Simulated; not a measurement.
# LiCaF3 (Pm-3m): a soft mode frozen in, part 2 of 3

Which phase does LiCaF3 (Pm-3m) fall into along its unstable mode, and how much energy does it gain?

DFT PBE+D3(BJ), scalar-relativistic, plane waves, PAW.

So far. Step 4 (The mode frozen in, largest atomic shift 0.14 Å): The run ends at a pressure of 1.23 GPa, with forces up to 0.029 eV/Å. Step 5 (Energy along the mode, all amplitudes (two of the runs …): The lowest of the steps tried is at 0.14 Å, 0.747 meV/atom below the parent; the bottom of the well need not coincide with a step.

**6. Relaxing from the distorted cell**

Starting from the lowest point found, all atoms and the cell are let go, so that strain and other modes of the same symmetry can join in.

Input file input.yaml:

```yaml
crystal:
  lattice:
    - [3.7200041892, 0.0, 0.0]
    - [0.0, 3.7200041892, 0.0]
    - [0.0, 0.0, 3.7200041892]
  atoms:
    - { symbol: Li, position: [0.4947359773, 0.5052640227, 0.5052640227] }
    - { symbol: Ca, position: [0.0217282115, -0.0217282115, -0.0217282115] }
    - { symbol: F, position: [-0.0100823136, 0.5169157133, 0.5169157133] }
    - { symbol: F, position: [0.4830842867, 0.5169157133, 0.0100823136] }
    - { symbol: F, position: [0.4830842867, 0.0100823136, 0.5169157133] }
kpoints:
  mp_grid: { grid: [8, 8, 8] }
hamiltonian:
  xc: pbe
  dispersion: d3bj
scf:
  occupations: { method: fixed }
output:
  forces: true
  stress: true
  eigenvalues: true
relax:
  adjacent_minimum: "off"
  f_tol: 0.002
  max_steps: 120
  cell: { stress_tol: 0.03 }
```

Run with:

```
> dft run input.yaml --threads 4 --pin off --max-ram 7168MiB --backend cpu --events-out ev --progress --plain --runs-dir out
```

Numbers of over 12 decimals in the logs are rounded to 6 here.

Log:

```text
[...]
Crystal: 5 atoms, lattice volume = 51.479 Å³
Basis set: ecut = 420 eV, 1021 PW (Γ), exchange–correlation on 50×50×50 points (8 copies of the dense FFT grid, shifted against one another)
Bands: 22, of which v1, the nominal top of the filled ones, is band 17 counted from 1 (16 counted from 0)
Symmetry: 6 space group operations
[...]
k-points: 65 of 512 (time reversal used)
[...]
SCF iter   1: F=—  HF=-4455.956295 eV  |F-HF|=—  |Δ(HF+E_count)|=         —  Δρ=1.77e-3  dr2=8.42e-4  ethr=1.77e-3  ⟨swp⟩=4.7  Hψ=6622  notcnv=0  defer=154
[...]
SCF iter   6: F=-4455.956433 eV  HF=-4455.956433 eV  |F-HF|=2.33e-8  |Δ(HF+E_count)|=   6.08e-7  Δρ=1.01e-5  dr2=4.09e-8  ethr=2.94e-10  ⟨swp⟩=8.2  Hψ=8292  notcnv=0
SCF 1 converged in 6 iterations: F = -4455.956433 eV  dr2 = 4.09e-8
[...]
relax step   1: F+E_penalty+E_count = -4455.95643284 eV  Δ(F+E_penalty+E_count) = +0.000e0 eV  max|allowed force component| = 1.677e-2 eV/Å  Δτ_max = 0.0000 Å  P = +1.229 GPa  Ω = 51.479 Å³  (6 SCF iters, dr2 threshold 1.00e-7 eV, accepted)
Crystal: 5 atoms, lattice volume = 51.889 Å³
[...]
iter 1 solved again at ethr=2.89e-6 eV; its pass at ethr=3.10e-3 eV (dr2=9.81e-4 eV) is discarded
[...]
SCF iter   5: F=-4455.958512 eV  HF=-4455.958512 eV  |F-HF|=1.46e-7  |Δ(HF+E_count)|=   4.52e-7  Δρ=2.33e-5  dr2=1.31e-7  ethr=1.47e-9  ⟨swp⟩=7.2  Hψ=6706  notcnv=0
SCF 2 converged in 5 iterations: F = -4455.958512 eV  dr2 = 1.31e-7
relax step   2: F+E_penalty+E_count = -4455.95851212 eV  Δ(F+E_penalty+E_count) = -2.079e-3 eV  max|allowed force component| = 4.883e-3 eV/Å  Δτ_max = 0.0071 Å  P = +0.507 GPa  Ω = 51.889 Å³  energy of the carried Pulay correction = -1.793e-3 eV  (5 SCF iters, dr2 threshold 5.00e-7 eV, accepted)
Crystal: 5 atoms, lattice volume = 52.220 Å³
[...]
SCF iter   5: F=-4455.957954 eV  HF=-4455.957954 eV  |F-HF|=1.16e-7  |Δ(HF+E_count)|=   3.10e-7  Δρ=1.91e-5  dr2=9.39e-8  ethr=1.47e-9  ⟨swp⟩=8.9  Hψ=6596  notcnv=0
SCF 3 converged in 5 iterations: F = -4455.957954 eV  dr2 = 9.39e-8
relax step   3: F+E_penalty+E_count = -4455.95795379 eV  Δ(F+E_penalty+E_count) = +5.583e-4 eV  max|allowed force component| = 1.651e-2 eV/Å  Δτ_max = 0.0071 Å  P = -0.006 GPa  Ω = 52.220 Å³  energy of the carried Pulay correction = -3.229e-3 eV  (5 SCF iters, dr2 threshold 5.00e-7 eV, accepted)
[... from here on, the SCF cycles and remarks between the steps are left out ...]
relax step   4: F+E_penalty+E_count = -4455.95777944 eV  Δ(F+E_penalty+E_count) = +1.744e-4 eV  max|allowed force component| = 1.407e-2 eV/Å  Δτ_max = 0.0075 Å  P = -0.077 GPa  Ω = 52.311 Å³  energy of the carried Pulay correction = -3.621e-3 eV  (6 SCF iters, dr2 threshold 1.70e-8 eV, accepted)
relax step   5: F+E_penalty+E_count = -4455.95773716 eV  Δ(F+E_penalty+E_count) = +4.228e-5 eV  max|allowed force component| = 1.446e-2 eV/Å  Δτ_max = 0.0216 Å  P = +0.086 GPa  Ω = 52.426 Å³  energy of the carried Pulay correction = -4.115e-3 eV  (6 SCF iters, dr2 threshold 4.75e-8 eV, accepted)
relax step   6: F+E_penalty+E_count = -4455.95749413 eV  Δ(F+E_penalty+E_count) = +2.430e-4 eV  max|allowed force component| = 3.312e-4 eV/Å  Δτ_max = 0.0054 Å  P = +0.007 GPa  Ω = 52.510 Å³  energy of the carried Pulay correction = -4.478e-3 eV  (5 SCF iters, dr2 threshold 5.79e-8 eV, accepted)
relax step   7: F+E_penalty+E_count = -4455.96335386 eV  Δ(F+E_penalty+E_count) = -5.860e-3 eV  max|allowed force component| = 3.639e-4 eV/Å  Δτ_max = 0.0000 Å  P = +0.221 GPa  Ω = 52.510 Å³  stress off target by 3.88e-1 GPa  SCF on the basis re-selected at this cell (its energy is not comparable with the rows above)  (6 SCF iters)
relax step   8: F+E_penalty+E_count = -4455.96257244 eV  Δ(F+E_penalty+E_count) = +7.814e-4 eV  max|allowed force component| = 3.568e-3 eV/Å  Δτ_max = 0.0159 Å  P = +0.042 GPa  Ω = 52.775 Å³  energy of the carried Pulay correction = -1.139e-3 eV  (6 SCF iters, dr2 threshold 3.77e-7 eV, accepted)
relax step   9: F+E_penalty+E_count = -4455.96240013 eV  Δ(F+E_penalty+E_count) = +1.723e-4 eV  max|allowed force component| = 2.787e-4 eV/Å  Δτ_max = 0.0015 Å  P = +0.004 GPa  Ω = 52.817 Å³  energy of the carried Pulay correction = -1.321e-3 eV  (5 SCF iters, dr2 threshold 6.06e-9 eV, accepted)
relax step  10: F+E_penalty+E_count = -4455.96376322 eV  Δ(F+E_penalty+E_count) = -1.363e-3 eV  max|allowed force component| = 2.688e-4 eV/Å  Δτ_max = 0.0000 Å  P = +0.028 GPa  Ω = 52.817 Å³  stress off target by 6.45e-2 GPa  SCF on the basis re-selected at this cell (its energy is not comparable with the rows above)  (6 SCF iters)
relax step  11: F+E_penalty+E_count = -4455.96359189 eV  Δ(F+E_penalty+E_count) = +1.713e-4 eV  max|allowed force component| = 1.057e-4 eV/Å  Δτ_max = 0.0024 Å  P = +0.001 GPa  Ω = 52.860 Å³  energy of the carried Pulay correction = -1.816e-4 eV  (5 SCF iters, dr2 threshold 1.04e-8 eV, accepted)
[...]
SCF iter   1: F=—  HF=-4455.963779 eV  |F-HF|=—  |Δ(HF+E_count)|=         —  Δρ=2.58e-5  dr2=9.22e-8  ethr=6.30e-7  ⟨swp⟩=2.2  Hψ=9322  notcnv=0  defer=189
eigensolver tolerance schedule: the retry pair's looser diagonalisation over-reported the residual by 2322.19 of it (diagonalisation noise at 0.89 of the residual, at the tolerance the schedule requests for it); recorded, not acted on — ethr = c·dr2/N_el stays at c = 1.0e-1
[...]
SCF iter   2: F=—  HF=-4455.963732 eV  |F-HF|=—  |Δ(HF+E_count)|=   4.67e-5  Δρ=1.13e-5  dr2=1.93e-8  ethr=2.71e-10  ⟨swp⟩=3.1  Hψ=3442  notcnv=0  defer=143
[...]
SCF iter   6: F=-4455.963732 eV  HF=-4455.963732 eV  |F-HF|=2.46e-11  |Δ(HF+E_count)|=  2.24e-10  Δρ=3.19e-7  dr2=1.66e-11  ethr=1.00e-12  ⟨swp⟩=9.7  Hψ=9065  notcnv=0
SCF 12 converged in 6 iterations: F = -4455.963732 eV  dr2 = 1.66e-11
relax step  12: F+E_penalty+E_count = -4455.96373215 eV  Δ(F+E_penalty+E_count) = -1.403e-4 eV  max|allowed force component| = 8.462e-5 eV/Å  Δτ_max = 0.0000 Å  P = +0.002 GPa  Ω = 52.860 Å³  stress off target by 1.18e-2 GPa  SCF on the basis re-selected at this cell (its energy is not comparable with the rows above)  (6 SCF iters)
[...]
SCF converged after 6 iterations
Free energy (F): -4455.963732 eV
[...]
Internal energy: -4455.963732 eV  (E = F + TS)
E sigma→0 (E₀):  -4455.963732 eV
Fermi energy:    3.983955 eV
[...]
--- Forces (eV/Å), atoms counted from 1 ---
  atom   1  Li     0.00004594    -0.00004594    -0.00004594
  atom   2  Ca     0.00008799    -0.00008799    -0.00008799
  atom   3  F     -0.00000415     0.00005647     0.00005647
  atom   4  F     -0.00005647     0.00005647     0.00000415
  atom   5  F     -0.00005647     0.00000415     0.00005647
  max |Σ_I F_I| component: 1.68e-5 eV/Å
--- Stress (GPa, compression-positive) ---
        0.002399      -0.004699      -0.004699
       -0.004699       0.002399       0.004699
       -0.004699       0.004699       0.002399
  P = ⅓ Tr σ = 0.0024 GPa (0.024 kbar)
--- Band table (eV; the first three rows and the last of 65) ---
  k-point 0: bands = [... 13 lower, 3.2318, 3.7844, 3.8935, 3.8935, 10.9175, 10.9175, 10.9510, 12.3863, ... 1 higher]
  k-point 1: bands = [... 13 lower, 3.1704, 3.6822, 3.8049, 3.8543, 11.0176, 11.0510, 11.2620, 12.4287, ... 1 higher]
  k-point 2: bands = [... 13 lower, 3.0380, 3.3541, 3.6736, 3.7582, 11.3028, 11.3827, 12.0451, 12.5002, ... 1 higher]
  k-point 64: bands = [... 13 lower, 3.8074, 3.9323, 3.9323, 3.9840, 11.7114, 11.8072, 11.8072, 13.1677, ... 1 higher]
--- Relaxed structure (9 steps of the walk, 9 accepted, 3 SCFs on fresh bases) ---
  F+E_penalty+E_count = -4455.96373215 eV   max|allowed force component| = 8.462e-5 eV/Å   (the final SCF, on the basis selected at the relaxed cell)
  cell:  # Å, volume = 52.8599 Å³
    - [3.753244, -0.031948, -0.031948]
    - [-0.031948, 3.753244, 0.031948]
    - [-0.031948, 0.031948, 3.753244]
  atoms:
    - { symbol: Li, position: [0.493990, 0.506010, 0.506010] }
    - { symbol: Ca, position: [0.032356, -0.032356, -0.032356] }
    - { symbol: F, position: [-0.012596, 0.520600, 0.520600] }
    - { symbol: F, position: [0.479400, 0.520600, 0.012596] }
    - { symbol: F, position: [0.479400, 0.012596, 0.520600] }
```

Run time: 80 s. Hardware: 4 threads of Arm Neoverse N1, shared host; peak memory 0.42 GiB; 3.4 min of CPU time.

The steps of the relaxation:

```csv
step,energy less that of the first step (eV),largest force component (eV/Å),pressure (GPa),volume (Å³)
1,0.0000,0.0168,1.23,51.48
2,-0.0021,0.0049,0.51,51.89
3,-0.0015,0.0165,-0.01,52.22
4,-0.0013,0.0141,-0.08,52.31
5,-0.0013,0.0145,0.09,52.43
6,-0.0011,0.0003,0.01,52.51
7*,-0.0069,0.0004,0.22,52.51
8,-0.0061,0.0036,0.04,52.78
9,-0.0060,0.0003,0.00,52.82
10*,-0.0073,0.0003,0.03,52.82
11,-0.0072,0.0001,0.00,52.86
12*,-0.0073,0.0001,0.00,52.86
```

Relaxation steps marked * repeat the geometry before them on a plane-wave basis chosen anew for their cell, so energy and pressure can jump there.

Forces are held to the 6 operations that the run works with; a distortion that breaks them can't arise in this run.

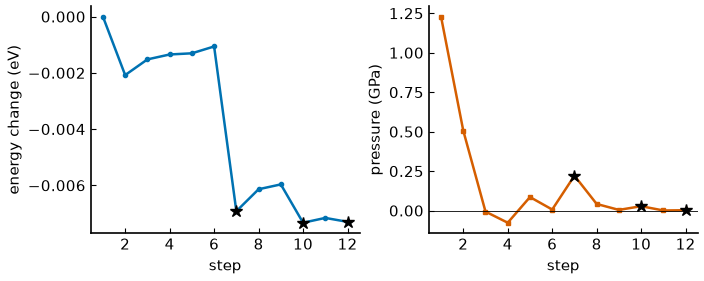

Energy and pressure along the relaxation. Stars mark steps on a basis chosen anew.

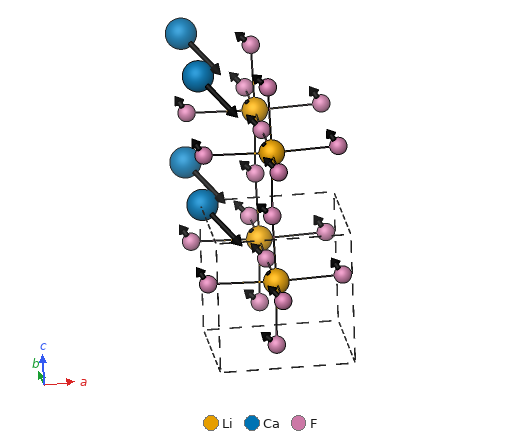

Displacements in the relaxation, exaggerated, measured against the changing cell; the longest in the cell stands for 0.07 Å. 1×2×2 cells are drawn. Some periodic images of atoms are drawn too.

```csv
"conventional cell, symmetrised",before,after,change
a (Å),5.261,5.263,+0.0 %
b (Å),5.261,5.263,+0.0 %
c (Å),6.443,6.611,+2.6 %
volume (Å³/atom),10.30,10.57,+2.7 %
```

The atoms that moved most (Å, as changes of fractional coordinates times the final cell):

```csv
atom,dx,dy,dz,length
Ca2,0.041,-0.041,-0.041,0.070
F5,-0.014,0.010,0.014,0.022
F3,-0.010,0.014,0.014,0.022
F4,-0.014,0.014,0.010,0.022
```

Final coordinates:

```cif
data_structure
_symmetry_space_group_name_H-M 'P 1'
_symmetry_Int_Tables_number 1
_cell_length_a 3.7535
_cell_length_b 3.7535
_cell_length_c 3.7535
_cell_angle_alpha 89.021
_cell_angle_beta 90.979
_cell_angle_gamma 90.979
_cell_volume 52.86
loop_
_atom_site_label
_atom_site_type_symbol
_atom_site_fract_x
_atom_site_fract_y
_atom_site_fract_z
_atom_site_occupancy
Li1 Li 0.49399 0.50601 0.50601 1
Ca2 Ca 0.03236 0.96764 0.96764 1
F3 F 0.98740 0.52060 0.52060 1
F4 F 0.47940 0.52060 0.01260 1
F5 F 0.47940 0.01260 0.52060 1
```

Numbers from this step:

* pressure: 0.002399 GPa
* gap on the k-mesh: 6.934 eV
* volume per atom: 10.57 Å³

The distorted start has space group R3m; the relaxation ends in R3m.

**7. The new phase in its own primitive cell**

The relaxed structure is symmetrised, reduced to its primitive cell and relaxed tightly, as its phonons need.

Input file input.yaml:

```yaml
crystal:
  lattice:
    - [2.6313539394, 1.5192129052, 2.203826832]
    - [-2.6313539394, 1.5192129052, 2.203826832]
    - [0.0, -3.0384258105, 2.203826832]
  atoms:
    - { symbol: Li, position: [0.4939897094, 0.4939897094, 0.4939897094] }
    - { symbol: Ca, position: [0.0323561201, 0.0323561201, 0.0323561201] }
    - { symbol: F, position: [0.4794001324, 0.4794001324, 0.9874043543] }
    - { symbol: F, position: [0.4794001324, 0.9874043543, 0.4794001324] }
    - { symbol: F, position: [0.9874043543, 0.4794001324, 0.4794001324] }
kpoints:
  mp_grid: { grid: [6, 6, 6] }
hamiltonian:
  xc: pbe
  dispersion: d3bj
scf:
  occupations: { method: fixed }
output:
  forces: true
  stress: true
  eigenvalues: true
relax:
  adjacent_minimum: "off"
  f_tol: 0.001
  max_steps: 60
  cell: { stress_tol: 0.01 }
```

Log:

```text
[...]
Crystal: 5 atoms, lattice volume = 52.860 Å³
Basis set: ecut = 420 eV, 1021 PW (Γ), exchange–correlation on 54×54×54 points (8 copies of the dense FFT grid, shifted against one another)
Bands: 22, of which v1, the nominal top of the filled ones, is band 17 counted from 1 (16 counted from 0)
Symmetry: 6 space group operations
[...]
k-points: 32 of 216 (time reversal used)
[...]
cell:  # Å, volume = 52.8614 Å³
    - [2.631263, 1.519161, 2.204039]
    - [-2.631263, 1.519161, 2.204039]
    - [0, -3.038321, 2.204039]
  atoms:
    - { symbol: Li, position: [0.493985, 0.493985, 0.493985] }
    - { symbol: Ca, position: [0.032373, 0.032373, 0.032373] }
    - { symbol: F, position: [0.479396, 0.479396, 0.987401] }
    - { symbol: F, position: [0.479396, 0.987401, 0.479396] }
    - { symbol: F, position: [0.987401, 0.479396, 0.479396] }
[key lines of the parts left out:]
SCF converged after 10 iterations
Free energy (F): -4455.963905 eV
Fermi energy:    3.983598 eV
P = ⅓ Tr σ = 0.0026 GPa (0.026 kbar)
```

It took 12 s on 4 threads; peak memory 0.38 GiB.

Little changed from the start: no atom moved by 0.005 Å and no cell edge by 0.1 %.

This step gave:

```
pressure           : 0.002590 GPa
direct gap on mesh : 7.024 eV
```

The largest force component left is 0.39 meV/Å and the pressure is 0.003 GPa, within the tolerances set. The cell now holds 10.57 Å³/atom.

(Part 2 of 3 ends here.)

[Logs are printed without paths, hosts, clocks, repeated set-up lines and the standing remarks that a program may print on its own settings, such as how far it seeks lower states.]

[Hosts, paths, dates, database ids (printed as entryN), source tags and the programs' standing remarks are cut or masked in the printed files.]
